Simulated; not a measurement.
**Single-point calculation of Sr**

- system: Sr (Fm-3m, 1 atom in the cell)
- method: DFT PBE, scalar-relativistic, plane waves, PAW, no spin polarisation

The structure derives from an entry of the Crystallography Open Database. It belongs to a series of runs on one base structure; here: strain +0.040 along x and y, +0.040 along z, atoms carried along. Figures and captions count atoms from 1; the log counts them from 0 in places.

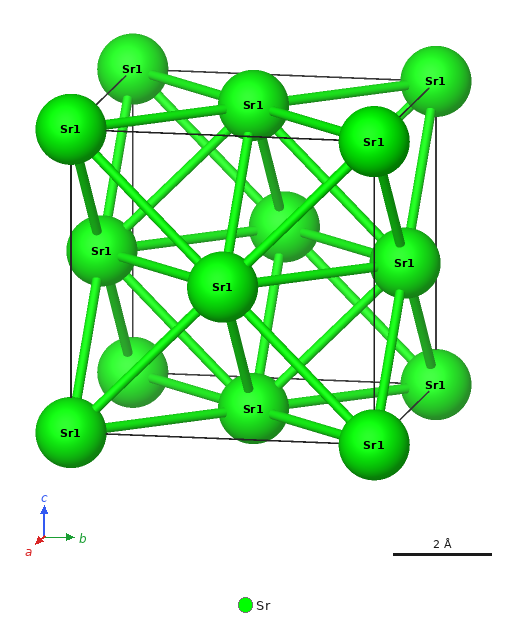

The input geometry (ball-and-stick view of the cell 4 times as large as that of the calculation, set on its symmetry axes, seen slightly off an axis; atoms are numbered from 1 in the order of the input). An atom can appear more than once, as a periodic image.

**Input file**
```yaml
crystal:
  lattice:
    - [0.0, 3.164044, 3.164044]
    - [3.164044, 0.0, 3.164044]
    - [3.164044, 3.164044, 0.0]
  atoms:
    - { symbol: Sr, position: [0.0, 0.0, 0.0] }
basis:
  ecutwfc: 420
kpoints:
  mp_grid: { grid: [14, 14, 14] }
hamiltonian:
  xc: pbe
scf:
  occupations: { method: gaussian, width: 0.15 }
output:
  forces: true
  stress: true
  eigenvalues: true
  write_density: true
  write_potential: true
  elf: true
  volumetric_format: npy
```

Launched with:
```bash
dft run input.yaml --threads 1 --pin off --max-ram 2560MiB --backend cpu --events-out ev --progress --plain --runs-dir out
```

**Output**
```
Engine: dft, x86_64-unknown-linux-gnu
Pseudopotentials: kind: paw
Pseudopotential: Sr, paw, valence charge 10, recommended cutoff 420 eV (normal), Sr.paw
Functional definition: PBE
  parameter kappa = 0.804
  parameter beta = 0.06672455060314922
  exchange = pbe_x(kappa = kappa, mu = beta*pi^2/3)
  correlation = pbe_c(beta = beta)
Crystal: 1 atoms, lattice volume = 63.352 Å³
Basis set: ecut = 420 eV, 1243 PW (Γ), exchange–correlation on 60×60×60 points (8 copies of the dense FFT grid, shifted against one another)
Bands: 9, of which v1, the nominal top of the filled ones, is band 5 counted from 1 (4 counted from 0)
Symmetry: 48 space group operations
Space group: Fm-3m (ITA 225), of the structure as read, at distance tolerance 4.0e-5 Å
k-points: 104 of 2744
Non-local potential: Sr, projectors of the file, l = 0: 3, l = 1: 2, l = 2: 2
PAW form: soft (Blöchl's): semilocal exchange-correlation on the pseudo side does not see the compensation charge
PAW one-centre angular grid: Sr, 110 points (default); XC on 64 Gauss nodes
Initial density: superposition of atomic densities (neutral atoms: chi_scale 0, normalization atom), corrected by the library's trained network
Initial wavefunctions: pseudopotential atomic-orbital guess
Functional: x = pbe(κ = 0.804, μ = 0.2195149727645171), c = pbe(β = 0.06672455060314922)
SCF iter   1: F=—  HF=-3544.189677 eV  |F-HF|=—  |Δ(HF+E_count)|=         —  Δρ=6.41e-4  dr2=3.13e-4  ethr=1.77e-3  ⟨swp⟩=6.9  Hψ=8153  notcnv=0
preconditioner: auto → Kerker (q_TF=auto, 2.006 Å⁻¹)  [metal: Δε(μ)=0.020 eV  Ē_g=3.264 eV  σ=0.150 eV  W_gap=0.08  n_scr=14 (ndim 8)  ℏωp=6.6 eV  f_vac=0.000  D(μ)=1.47/eV (n_scr^D=14)]
SCF iter   2: F=—  HF=-3544.190172 eV  |F-HF|=—  |Δ(HF+E_count)|=   4.95e-4  Δρ=3.75e-4  dr2=1.55e-4  ethr=3.13e-6  ⟨swp⟩=3.1  Hψ=2590  notcnv=0
SCF iter   3: F=—  HF=-3544.190240 eV  |F-HF|=—  |Δ(HF+E_count)|=   6.78e-5  Δρ=1.50e-4  dr2=1.81e-5  ethr=1.55e-6  ⟨swp⟩=2.0  Hψ=1043  notcnv=0
SCF iter   4: F=—  HF=-3544.190237 eV  |F-HF|=—  |Δ(HF+E_count)|=   3.30e-6  Δρ=6.80e-5  dr2=2.64e-6  ethr=1.81e-7  ⟨swp⟩=1.0  Hψ=941  notcnv=0
iter 5 did not close the SCF: its close was put off for the readings that it lacked (scf_convergence_deferred on its scf_iter line)
SCF iter   5: F=-3544.190237 eV  HF=-3544.190237 eV  |F-HF|=2.56e-8  |Δ(HF+E_count)|=   4.75e-8  Δρ=1.10e-5  dr2=5.64e-8  ethr=2.64e-8  ⟨swp⟩=1.9  Hψ=1055  notcnv=0
SCF iter   6: F=-3544.190237 eV  HF=-3544.190237 eV  |F-HF|=4.18e-10  |Δ(HF+E_count)|=   3.04e-8  Δρ=1.30e-6  dr2=1.60e-9  ethr=5.64e-10  ⟨swp⟩=8.3  Hψ=7476  notcnv=0
SCF 1 converged in 6 iterations: F = -3544.190237 eV  dr2 = 1.60e-9
  greatest PAW one-centre occupation: 0.988 electrons in one spin orbital (limit 2), on the Sr atom at site 0 (counted from 0), in its partial waves of l = 0
SCF converged after 6 iterations
Free energy (F): -3544.190237 eV
Harris-Foulkes:  -3544.190237 eV  (|F-HF|=4.18e-10)
Internal energy: -3544.173632 eV  (E = F + TS)
E sigma→0 (E₀):  -3544.181935 eV
Entropy (-TS):   -0.016604 eV (-16.604 meV/atom)
Fermi energy:    4.131526 eV
--- Per-component energies (eV) ---
  E_band       = -147.612312
  E_kinetic    = 240.227010
  E_local      = -808.927575  (includes V_loc(G=0)·N_el)
  E_nonlocal   = 202.770508
  E_hartree    = 208.756016
  E_xc         = -170.656717
  E_vxc        = -158.476913  (∫ρ·V_xc dr)
  E_paw        = -2694.697248  (= ΣΔE_a)
  E_vpaw       = -40.718227  (= ΣTr[D̂ρ^β])
  E_aug_tail   = -0.000001  (compensation charges beyond the density's cutoff)
  E_ewald      = -521.645625
  E_smearing   = -0.016604  (= −TS)
  E_closure    = -0.000000  (closes the sum)
  Σ components = -3544.190237   (vs F -3544.190237, Δ=0.00e0)
--- Forces (eV/Å), atoms counted from 1 ---
  atom   1  Sr    -0.00000000    -0.00000000     0.00000000
  max |Σ_I F_I| component: 2.30e-31 eV/Å
--- Stress (GPa, compression-positive) ---
       -1.325951       0.000000       0.000000
        0.000000      -1.325951      -0.000000
       -0.000000       0.000000      -1.325951
  P = ⅓ Tr σ = -1.3260 GPa (-13.260 kbar)
--- Band table (eV; the first three rows and the last of 104) ---
  k-point 0: bands = ["-32.7248", "-14.6300", "-14.6300", "-14.6300", "0.7270", "6.3443", "6.3443", "6.3443", "7.6005"]
  k-point 1: bands = ["-32.7244", "-14.6359", "-14.6308", "-14.6308", "0.7991", "6.2296", "6.3782", "6.3782", "7.5563"]
  k-point 2: bands = ["-32.7235", "-14.6522", "-14.6331", "-14.6331", "1.0113", "5.9374", "6.4551", "6.4551", "7.4739"]
  k-point 103: bands = ["-32.7156", "-14.7138", "-14.6990", "-14.6739", "4.2514", "4.6831", "4.7552", "6.1534", "8.7357"]
```

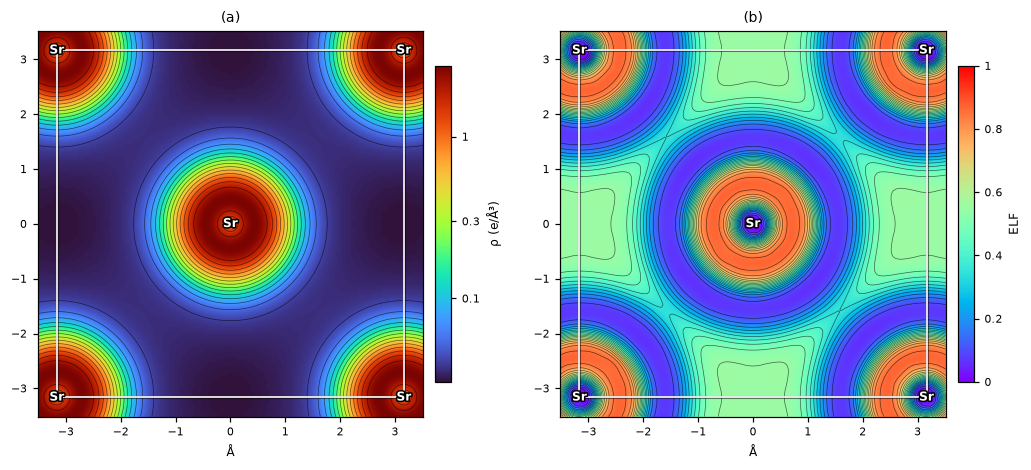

(a) valence charge density (pseudo); (b) electron localisation function on the (100) plane of the conventional cell. The section cuts through Sr sites. Sr–Sr (4.47 Å): the density is about 0.04 e/Å³ at the midpoint; the ELF is about 0.35 at the midpoint (nearly free electrons, as in a simple metal). Away from the nuclei the density in this plane falls to 0.03 e/Å³ at its lowest. The strong features right at Sr lie inside the PAW spheres (semicore, d or f shells) and say nothing about bonding. Core electrons are frozen (PAW), so the fields are smoothed inside the atomic spheres.

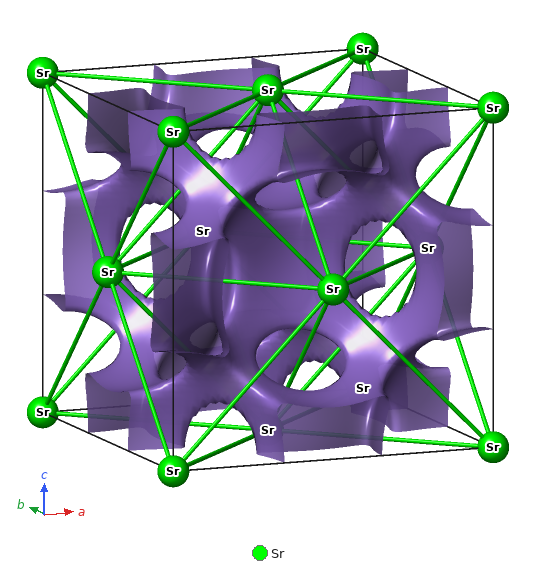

Isosurface of the electron localisation function at 0.45 (purple), seen slightly off an axis. Core shells and regions of very low density are left out. Sticks mark near contacts. The outline is the cell set on symmetry axes. The ELF exceeds this value in one network that runs through the whole crystal, counted in one cell of 4 atoms. Along the contacts the grid gives the following. Sr–Sr (4.47 Å): the ELF is about 0.35 at the midpoint, as expected for metallic bonding.

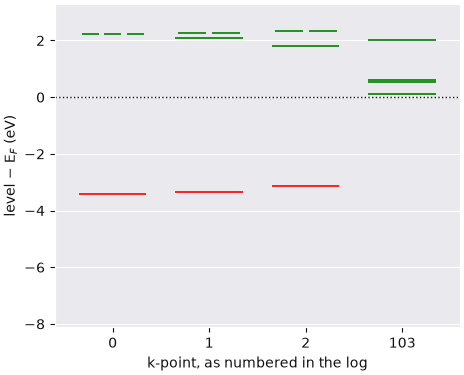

Kohn–Sham levels near the Fermi level (dotted) at the few k-points that the log prints; levels within 0.02 eV of each other stand side by side. The system is metallic on the full mesh.

**Results in brief**

- outcome: converged
- space group (tolerance 0.01 Å): Fm-3m (225)
- electrons treated: 10
- free energy: −3544.1902 eV
- Fermi energy: 4.132 eV
- gap on the k-point mesh: none (metallic)
- pressure: −1.33 GPa
- largest force (length of the vector): under 0.001 eV/Å
- hardware: 1 thread of Oxide Virtual Turin-like (Zen 5), 32 GiB of memory available, shared host
- wall time: 2.5 s
- peak memory: 0.38 GiB
